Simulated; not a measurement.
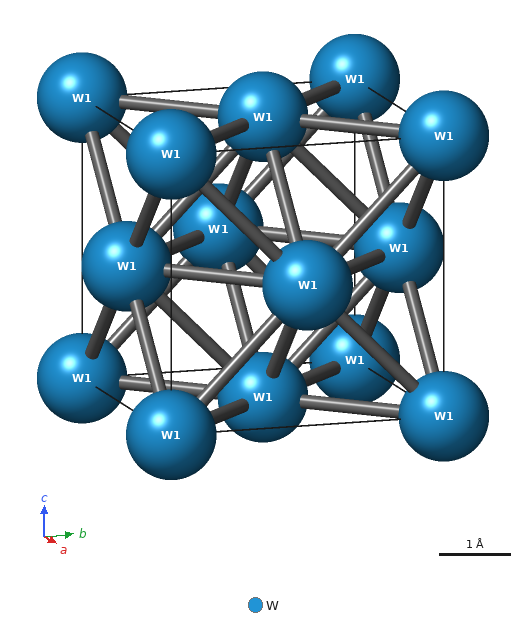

**Figure 1.** The structure as given in the input (ball-and-stick view of the cell 4 times as large as that of the calculation, set on its symmetry axes, seen slightly off an axis; atoms are numbered from 1 in the order of the input). An atom can appear more than once, as a periodic image.

# Single-point calculation of W

System: W (1 atom in the cell).
Method: DFT LDA, scalar-relativistic, plane waves, PAW, PAW set soft_1, no spin polarisation.

The structure derives from an entry of the Crystallography Open Database. Figures and captions count atoms from 1; the log counts them from 0 in places.

## The input
```yaml
crystal:
  lattice:
    - [0.0, 2.03, 2.03]
    - [2.03, 0.0, 2.03]
    - [2.03, 2.03, 0.0]
  atoms:
    - { symbol: W, position: [0.0, 0.0, 0.0] }
basis:
  ecutwfc: 420
kpoints:
  mp_grid: { grid: [8, 8, 8] }
hamiltonian:
  xc: lda
  pseudopotentials: { kind: paw, paw: { folder: soft_1 } }
scf:
  occupations: { method: gaussian, width: 0.1 }
output:
  forces: true
  stress: true
  eigenvalues: true
```

Machine: 2 threads of Arm Neoverse V1, 24 GiB of memory available, shared host.

Launch command:
```bash
dft run input.yaml --threads 2 --pin off --max-ram 4096MiB --backend cpu --events-out ev --progress --plain --runs-dir out
```

## Output
```
Warning: [file] the record states the generating functional pbe (its physics header spells it `PBE`), which answers neither for hamiltonian.xc's functional nor for the lda family's — results may be inconsistent (PPs are generated against a specific XC)
Engine: dft, aarch64-unknown-linux-gnu
Pseudopotentials: kind: paw
Pseudopotential: W, paw, valence charge 14, recommended cutoff 420 eV (normal), [file]
Functional definition: SPW92
  exchange = slater_x
  correlation = pw_c
Crystal: 1 atoms, lattice volume = 16.731 Å³
Basis set: ecut = 420 eV, 331 PW (Γ)
Bands: 11, of which v1, the nominal top of the filled ones, is band 7 counted from 1 (6 counted from 0)
Symmetry: 48 space group operations
Space group: Fm-3m (ITA 225), of the structure as read, at distance tolerance 2.6e-5 Å
k-points: 29 of 512
Non-local potential: W, projectors of the file, l = 0: 3, l = 1: 2, l = 2: 2, l = 3: 1
PAW form: soft (Blöchl's): semilocal exchange-correlation on the pseudo side does not see the compensation charge
PAW frozen core: W, regenerated for the run's functional, and the local potential with it (the file was generated under x = pbe(κ = 0.804, μ = 0.2195149727645171), c = pbe(β = 0.06672455060314922))
PAW one-centre angular grid: W, 590 points (default); XC on 64 Gauss nodes
Initial density: superposition of atomic densities (chi_scale 0.1, normalization cell)
Initial wavefunctions: pseudopotential atomic-orbital guess
Functional: x = slater, c = lda
SCF iter   1: F=—  HF=-10130.357060 eV  |F-HF|=—  |Δ(HF+E_count)|=         —  Δρ=5.53e-2  dr2=5.03e-1  ethr=3.10e-3  ⟨swp⟩=5.1  Hψ=1694  notcnv=0
preconditioner: auto → none  [metal: Δε(μ)=0.033 eV  Ē_g=8.522 eV  σ=0.100 eV  W_gap=0.18  n_scr=0 (ndim 8)  ℏωp=22.2 eV  f_vac=0.000  D(μ)=1.54/eV (n_scr^D=14)]
SCF iter   2: F=—  HF=-10130.153392 eV  |F-HF|=—  |Δ(HF+E_count)|=   2.04e-1  Δρ=1.74e-2  dr2=2.71e-2  ethr=3.10e-3  ⟨swp⟩=2.8  Hψ=758  notcnv=0  defer=4
SCF iter   3: F=—  HF=-10130.143339 eV  |F-HF|=—  |Δ(HF+E_count)|=   1.01e-2  Δρ=4.68e-3  dr2=1.37e-3  ethr=1.94e-4  ⟨swp⟩=2.0  Hψ=384  notcnv=0  defer=4
SCF iter   4: F=—  HF=-10130.142691 eV  |F-HF|=—  |Δ(HF+E_count)|=   6.49e-4  Δρ=2.31e-4  dr2=3.28e-6  ethr=9.82e-6  ⟨swp⟩=1.2  Hψ=341  notcnv=0  defer=4
SCF iter   5: F=—  HF=-10130.142686 eV  |F-HF|=—  |Δ(HF+E_count)|=   4.96e-6  Δρ=3.94e-5  dr2=2.22e-7  ethr=7.14e-10  ⟨swp⟩=7.2  Hψ=1702  notcnv=0
SCF iter   6: F=-10130.142686 eV  HF=-10130.142686 eV  |F-HF|=4.77e-10  |Δ(HF+E_count)|=   9.03e-8  Δρ=4.06e-6  dr2=1.26e-9  ethr=7.14e-10  ⟨swp⟩=4.5  Hψ=1127  notcnv=0
SCF 1 converged in 6 iterations: F = -10130.142686 eV  dr2 = 1.26e-9
  greatest PAW one-centre occupation: 0.999 electrons in one spin orbital (limit 2), on the W atom at site 0 (counted from 0), in its partial waves of l = 0
SCF converged after 6 iterations
Free energy (F): -10130.142686 eV
Harris-Foulkes:  -10130.142686 eV  (|F-HF|=4.77e-10)
Internal energy: -10130.133472 eV  (E = F + TS)
E sigma→0 (E₀):  -10130.138079 eV
Entropy (-TS):   -0.009213 eV (-9.213 meV/atom)
Fermi energy:    20.188803 eV
--- Per-component energies (eV) ---
  E_band       = -106.026359
  E_kinetic    = 420.106206
  E_local      = -587.161415  (includes V_loc(G=0)·N_el)
  E_nonlocal   = -19.591175
  E_hartree    = 239.165225
  E_xc         = -264.957091
  E_vxc        = -230.330165  (∫ρ·V_xc dr)
  E_paw        = -8324.383042  (= ΣΔE_a)
  E_vpaw       = -167.379732  (= ΣTr[D̂ρ^β])
  E_aug_tail   = 0.000154  (compensation charges beyond the density's cutoff)
  E_ewald      = -1593.595583
  E_core_change = 0.283249  (= ΣΔE_core)
  E_smearing   = -0.009213  (= −TS)
  E_closure    = 0.000000  (closes the sum)
  Σ components = -10130.142686   (vs F -10130.142686, Δ=0.00e0)
--- Forces (eV/Å), atoms counted from 1 ---
  atom   1  W     -0.00000000    -0.00000000    -0.00000000
  max |Σ_I F_I| component: 1.64e-32 eV/Å
--- Stress (GPa, compression-positive) ---
      -17.339265       0.000000       0.000000
        0.000000     -17.339265      -0.000000
        0.000000      -0.000000     -17.339265
  P = ⅓ Tr σ = -17.3393 GPa (-173.393 kbar)
--- Band table (eV; the first three rows and the last of 29) ---
  k-point 0: bands = ["-53.3905", "-17.0292", "-17.0292", "-17.0292", "11.4252", "19.6982", "19.6982", "19.6982", "22.7033", "22.7033", "33.1473"]
  k-point 1: bands = ["-53.3763", "-17.1969", "-17.0509", "-17.0509", "12.0767", "19.2602", "19.9730", "19.9730", "22.4926", "22.4926", "34.3325"]
  k-point 2: bands = ["-53.3418", "-17.5878", "-17.1027", "-17.1027", "13.6116", "18.7592", "20.1228", "20.1228", "22.8130", "22.8130", "33.3129"]
  k-point 28: bands = ["-53.2604", "-17.7396", "-17.7396", "-17.4370", "16.6526", "18.3147", "18.3147", "21.4840", "25.8628", "30.1156", "30.8173"]
```

## Results in brief

| quantity | value |
| --- | --- |
| outcome | converged |
| space group (tolerance 0.01 Å) | Fm-3m (225) |
| electrons treated | 14 |
| free energy | −10130.1427 eV |
| Fermi energy | 20.189 eV |
| gap on the k-point mesh | none (metallic) |
| pressure | −17.34 GPa |
| largest force (length of the vector) | under 0.001 eV/Å |
| wall time | 0.97 s (CPU time 1.2 s) |
| peak memory | 0.24 GiB |

## Notes

Warnings of the run: the PAW datasets were made with another functional. Spin–orbit coupling is left out, which matters for W. The cell is under a tension of 17.3 GPa at this level, so it is not at its equilibrium volume.
